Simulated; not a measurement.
## AgAu: a changed input and its effect

System: AgAu (P-6m2, 2 atoms in the cell).
Method of the first run: DFT, r2SCAN, plane waves, PAW, spin-polarised.

The structure derives from a Materials Project entry. Text and figures count atoms from 1; the logs count them from 0 in places.

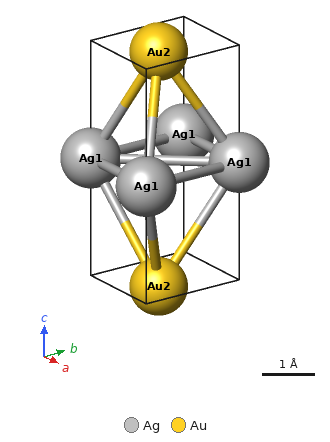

The structure (ball-and-stick view of the cell of the calculation, seen slightly off an axis; atoms are numbered from 1 in the order of the input). An atom can appear more than once, as a periodic image. Near neighbours in the periodic cell (some may lie outside the picture): Ag has 6 Ag at 2.94 Å and 6 Au at 2.90 Å; Au has 6 Ag at 2.90 Å and 6 Au at 2.94 Å.

### The input, the first run
```yaml
crystal:
  lattice:
    - [2.935165582524, 2.886766496507e-11, 0.0]
    - [-1.467582791287, 2.541927958765, 0.0]
    - [0.0, 0.0, 4.6969034292]
  atoms:
    - { symbol: Ag, position: [-2.775557561563e-17, 0.0, 0.5] }
    - { symbol: Au, position: [0.6666666666667, 0.3333333333333, 0.0] }
basis:
  ecutwfc: 500
  ecutrho_ratio: 4
kpoints:
  mp_grid: { grid: [14, 14, 8] }
hamiltonian:
  xc: r2scan
scf:
  occupations: { method: gaussian, width: 0.05 }
output:
  forces: true
  stress: true
magnetization:
  spin_polarized: true
```

Command:
```bash
dft run input.yaml --threads 4 --pin off --max-ram 9216MiB --backend cpu --events-out ev --progress --plain --runs-dir out
```

Hardware: 4 threads of Arm Neoverse V2, 24 GiB of memory available, shared host.

### Output, shortened to warnings, some set-up lines, iterations and results (the first run)
```
Basis set: ecut = 500 eV, 905 PW (Γ), exchange–correlation on 96×96×144 points (64 copies of the dense FFT grid, shifted against one another)
Symmetry: 12 space group operations
k-points: 120 of 1568 (time reversal used)
Initial density: superposition of atomic densities (chi_scale 0.1, normalization cell, long waves kept (reshape's long-wave potential 0.01 eV rms))
[...]
SCF iter   1: F=—  HF=-20770.166338 eV  |F-HF|=—  |Δ(HF+E_count)|=         —  Δρ=6.95e-2 (↑6.95e-2 ↓6.95e-2)  dr2=1.36e1  dr2_τ=1.07e-1  dr2_m=0.00e0  M=0.000 μB ∫|m|=0.000 …
SCF iter   2: F=—  HF=-20767.743227 eV  |F-HF|=—  |Δ(HF+E_count)|=    2.42e0  Δρ=2.32e-2 (↑2.32e-2 ↓2.32e-2)  dr2=1.09e0  dr2_τ=1.44e-1  dr2_m=0.00e0  M=0.000 μB ∫|m|=0.000 …
SCF iter   3: F=—  HF=-20766.985647 eV  |F-HF|=—  |Δ(HF+E_count)|=   7.58e-1  Δρ=1.69e-2 (↑1.43e-2 ↓1.69e-2)  dr2=5.65e-2  dr2_τ=8.05e-3  dr2_m=5.94e-2  M=0.752 μB ∫|m|=0.752 …
SCF iter   4: F=—  HF=-20767.477771 eV  |F-HF|=—  |Δ(HF+E_count)|=         —  Δρ=1.56e-2 (↑1.56e-2 ↓1.40e-2)  dr2=5.03e-2  dr2_τ=7.72e-3  dr2_m=5.31e-2  M=0.098 μB ∫|m|=0.115 …
SCF iter   5: F=—  HF=-20767.534773 eV  |F-HF|=—  |Δ(HF+E_count)|=         —  Δρ=5.38e-3 (↑5.38e-3 ↓5.38e-3)  dr2=2.64e-2  dr2_τ=2.81e-4  dr2_m=0.00e0  M=0.000 μB ∫|m|=0.000 …
SCF iter   6: F=—  HF=-20767.536939 eV  |F-HF|=—  |Δ(HF+E_count)|=   2.17e-3  Δρ=4.08e-3 (↑4.08e-3 ↓4.08e-3)  dr2=1.56e-2  dr2_τ=1.93e-4  dr2_m=0.00e0  M=0.000 μB ∫|m|=0.000 …
SCF iter   7: F=—  HF=-20767.541728 eV  |F-HF|=—  |Δ(HF+E_count)|=   4.79e-3  Δρ=9.35e-4 (↑9.35e-4 ↓9.35e-4)  dr2=1.08e-3  dr2_τ=2.50e-5  dr2_m=0.00e0  M=0.000 μB ∫|m|=0.000 …
SCF iter   8: F=—  HF=-20767.542517 eV  |F-HF|=—  |Δ(HF+E_count)|=   7.89e-4  Δρ=2.50e-4 (↑2.50e-4 ↓2.50e-4)  dr2=8.61e-5  dr2_τ=1.10e-6  dr2_m=0.00e0  M=0.000 μB ∫|m|=0.000 …
SCF iter   9: F=—  HF=-20767.542565 eV  |F-HF|=—  |Δ(HF+E_count)|=   4.86e-5  Δρ=8.62e-5 (↑8.62e-5 ↓8.62e-5)  dr2=1.60e-5  dr2_τ=3.54e-7  dr2_m=0.00e0  M=0.000 μB ∫|m|=0.000 …
SCF iter  10: F=—  HF=-20767.542566 eV  |F-HF|=—  |Δ(HF+E_count)|=   1.06e-6  Δρ=3.00e-5 (↑3.00e-5 ↓3.00e-5)  dr2=3.64e-6  dr2_τ=2.71e-8  dr2_m=0.00e0  M=0.000 μB ∫|m|=0.000 …
SCF iter  11: F=—  HF=-20767.542566 eV  |F-HF|=—  |Δ(HF+E_count)|=   5.09e-8  Δρ=1.00e-5 (↑1.00e-5 ↓1.00e-5)  dr2=2.56e-7  dr2_τ=2.28e-9  dr2_m=0.00e0  M=0.000 μB ∫|m|=0.000 …
SCF iter  12: F=-20767.542566 eV  HF=-20767.542566 eV  |F-HF|=1.71e-8  |Δ(HF+E_count)|=   1.02e-7  Δρ=3.70e-6 (↑3.70e-6 ↓3.70e-6)  dr2=1.26e-8  dr2_τ=1.78e-10  dr2_m=0.00e0  …
SCF 1 converged in 12 iterations: F = -20767.542566 eV  dr2 = 1.26e-8
SCF converged after 12 iterations
Magnetization: 0.0000 μB (19.0000 up, 19.0000 down)
Absolute magnetization: 0.0000 μB (∫|ρ↑−ρ↓|)
Spin contamination: 0.0000 ħ² per cell (⟨S²⟩ above its minimum at these occupations)
Per-site moments (μB) at R_I (Å): [(0.0, 1.1946100979519663), (0.0, 1.1946100979519663)]
Free energy (F): -20767.542566 eV
Harris-Foulkes:  -20767.542566 eV  (|F-HF|=1.71e-8)
Internal energy: -20767.542181 eV  (E = F + TS)
E sigma→0 (E₀):  -20767.542374 eV
Entropy (-TS):   -0.000385 eV (-0.193 meV/atom)
Fermi energy:    18.188237 eV
--- Per-component energies (eV) ---
  E_band       = -502.082708
  E_kinetic    = 1133.379031
  E_local      = -3994.465445  (includes V_loc(G=0)·N_el)
  E_nonlocal   = 157.302574
  E_hartree    = 1767.175974
  E_xc         = -396.386201
  E_vxc        = -569.402115  (∫ρ·V_xc dr)
  E_paw        = -13653.872731  (= ΣΔE_a)
  E_vpaw       = -803.094754  (= ΣTr[D̂ρ^β])
  E_aug_tail   = 0.000758  (compensation charges beyond the density's cutoff)
  E_vtau       = 39.849176  (kinetic-family band-sum trace: ∫τ·v_τ [+ j·A + Jᵃ·Aᵃ] dr)
  E_ewald      = -5779.990508
  E_core_change = -0.685634  (= ΣΔE_core)
  E_smearing   = -0.000385  (= −TS)
  E_closure    = -0.000000  (closes the sum)
  Σ components = -20767.542566   (vs F -20767.542566, Δ=0.00e0)
--- Forces (eV/Å), atoms counted from 1 ---
  atom   1  Ag    -0.00000000     0.00000000     0.00000000
  atom   2  Au    -0.00000000     0.00000000     0.00000000
  max |Σ_I F_I| component: 4.16e-17 eV/Å
--- Stress (GPa, compression-positive) ---
       -1.092806      -0.000000       0.000000
       -0.000000      -1.092806      -0.000000
        0.000000      -0.000000       0.752300
  P = ⅓ Tr σ = -0.4778 GPa (-4.778 kbar)
```

For the second run the input was changed thus:
```diff
+  symmetry: { detect: false }
+  mixing: { algorithm: anderson, beta: 0.2, ndim: 2 }
-magnetization:
-  spin_polarized: true
```

What does this change do to the results?

The energy is the same within 0.01 meV per atom. The SCF takes 17 iterations against 12. The irreducible k-points go from 120 to 788. On the same kind of shared host the second run took about 5.5 times as long. The two runs start from different initial densities, which also moves the count.

### Output, shortened to warnings, some set-up lines, iterations and results (the second run)
```
Basis set: ecut = 500 eV, 905 PW (Γ), exchange–correlation on 96×96×144 points (64 copies of the dense FFT grid, shifted against one another)
Symmetry: 1 space group operations
k-points: 788 of 1568 (time reversal used)
Initial density: superposition of atomic densities (neutral atoms: chi_scale 0, normalization atom), corrected by the library's trained network
[...]
SCF iter   1: F=—  HF=-20767.557385 eV  |F-HF|=—  |Δ(HF+E_count)|=         —  Δρ=1.44e-2  dr2=8.11e-2  dr2_τ=5.35e-3  ethr=1.77e-3  ⟨swp⟩=4.9  Hψ=69237  notcnv=0
SCF iter   2: F=—  HF=-20767.548669 eV  |F-HF|=—  |Δ(HF+E_count)|=   8.72e-3  Δρ=1.01e-2  dr2=3.94e-2  dr2_τ=2.00e-3  ethr=2.13e-4  ⟨swp⟩=2.0  Hψ=27283  notcnv=0  defer=144  …
SCF iter   3: F=—  HF=-20767.543651 eV  |F-HF|=—  |Δ(HF+E_count)|=   5.02e-3  Δρ=5.88e-3  dr2=1.19e-2  dr2_τ=5.19e-4  ethr=1.04e-4  ⟨swp⟩=2.0  Hψ=20917  notcnv=0  defer=144  …
SCF iter   4: F=—  HF=-20767.542140 eV  |F-HF|=—  |Δ(HF+E_count)|=   1.51e-3  Δρ=2.84e-3  dr2=1.36e-3  dr2_τ=1.26e-4  ethr=3.13e-5  ⟨swp⟩=2.0  Hψ=29069  notcnv=0  defer=144  …
SCF iter   5: F=—  HF=-20767.542235 eV  |F-HF|=—  |Δ(HF+E_count)|=   9.43e-5  Δρ=2.30e-3  dr2=8.99e-4  dr2_τ=7.58e-5  ethr=3.58e-6  ⟨swp⟩=1.0  Hψ=17980  notcnv=0  defer=144  …
[... 8 lines ...]
SCF iter  14: F=—  HF=-20767.542566 eV  |F-HF|=—  |Δ(HF+E_count)|=   3.37e-7  Δρ=4.68e-5  dr2=3.79e-7  dr2_τ=6.40e-8  ethr=1.83e-9  ⟨swp⟩=2.4  Hψ=29054  notcnv=0  defer=144  …
SCF iter  15: F=—  HF=-20767.542566 eV  |F-HF|=—  |Δ(HF+E_count)|=   1.38e-7  Δρ=3.99e-5  dr2=2.76e-7  dr2_τ=4.15e-8  ethr=9.97e-10  ⟨swp⟩=1.0  Hψ=17980  notcnv=0  defer=144  …
SCF iter  16: F=—  HF=-20767.542566 eV  |F-HF|=—  |Δ(HF+E_count)|=   1.95e-7  Δρ=2.86e-5  dr2=1.28e-7  dr2_τ=1.49e-8  ethr=7.27e-10  ⟨swp⟩=2.1  Hψ=27671  notcnv=0  defer=144  …
SCF iter  17: F=-20767.542566 eV  HF=-20767.542566 eV  |F-HF|=1.25e-7  |Δ(HF+E_count)|=   5.78e-8  Δρ=2.42e-5  dr2=8.77e-8  dr2_τ=1.09e-8  ethr=2.63e-10  ⟨swp⟩=3.7  Hψ=52804  …
SCF 1 converged in 17 iterations: F = -20767.542566 eV  dr2 = 8.77e-8
SCF converged after 17 iterations
Stability not checked: this state was not tested for a lower state beside it, because the mixer in use, unlike msr1, does not test its closes by its own steps (another_mixer; see scf.mixing.algorithm and scf.lower_state_search)
Free energy (F): -20767.542566 eV
Harris-Foulkes:  -20767.542566 eV  (|F-HF|=1.25e-7)
Internal energy: -20767.542181 eV  (E = F + TS)
E sigma→0 (E₀):  -20767.542374 eV
Entropy (-TS):   -0.000385 eV (-0.193 meV/atom)
Fermi energy:    18.188180 eV
--- Per-component energies (eV) ---
  E_band       = -502.082623
  E_kinetic    = 1133.378630
  E_local      = -3994.460621  (includes V_loc(G=0)·N_el)
  E_nonlocal   = 157.301373
  E_hartree    = 1767.172230
  E_xc         = -396.386363
  E_vxc        = -569.402402  (∫ρ·V_xc dr)
  E_paw        = -13653.872045  (= ΣΔE_a)
  E_vpaw       = -803.098511  (= ΣTr[D̂ρ^β])
  E_aug_tail   = 0.000758  (compensation charges beyond the density's cutoff)
  E_vtau       = 39.849218  (kinetic-family band-sum trace: ∫τ·v_τ [+ j·A + Jᵃ·Aᵃ] dr)
  E_ewald      = -5779.990508
  E_core_change = -0.685634  (= ΣΔE_core)
  E_smearing   = -0.000385  (= −TS)
  E_closure    = -0.000000  (closes the sum)
  Σ components = -20767.542566   (vs F -20767.542566, Δ=0.00e0)
--- Forces (eV/Å), atoms counted from 1 ---
  atom   1  Ag    -0.00000002    -0.00000001     0.00000001
  atom   2  Au    -0.00000000     0.00000002     0.00000000
  max |Σ_I F_I| component: 2.04e-8 eV/Å
--- Stress (GPa, compression-positive) ---
       -1.092570      -0.000000      -0.000000
       -0.000000      -1.092570      -0.000000
       -0.000000      -0.000000       0.753009
  P = ⅓ Tr σ = -0.4774 GPa (-4.774 kbar)
```

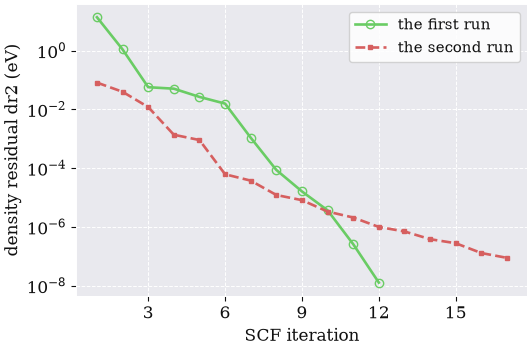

Convergence of the two runs: density residual dr2 against the SCF iteration. The first run takes 12 iterations in all, and the second run takes 17.

### The two runs side by side

```tsv
quantity	the first run	the second run
outcome	converged	converged
free energy per atom (eV)	−10383.7713	−10383.7713
net moment of the cell (μB)	0.00	–
absolute moment of the cell (μB)	0.00	–
pressure (GPa)	−0.48	−0.48
largest force (eV/Å)	0.000	0.000
SCF iterations	12	17
irreducible k-points	120	788
plane waves at Γ	905	905
wall time (shared host)	7.2 s	40 s
```

For both runs: Spin–orbit coupling is left out, which matters for Au. For the first run: Warnings: spin is on but no starting moments are given.
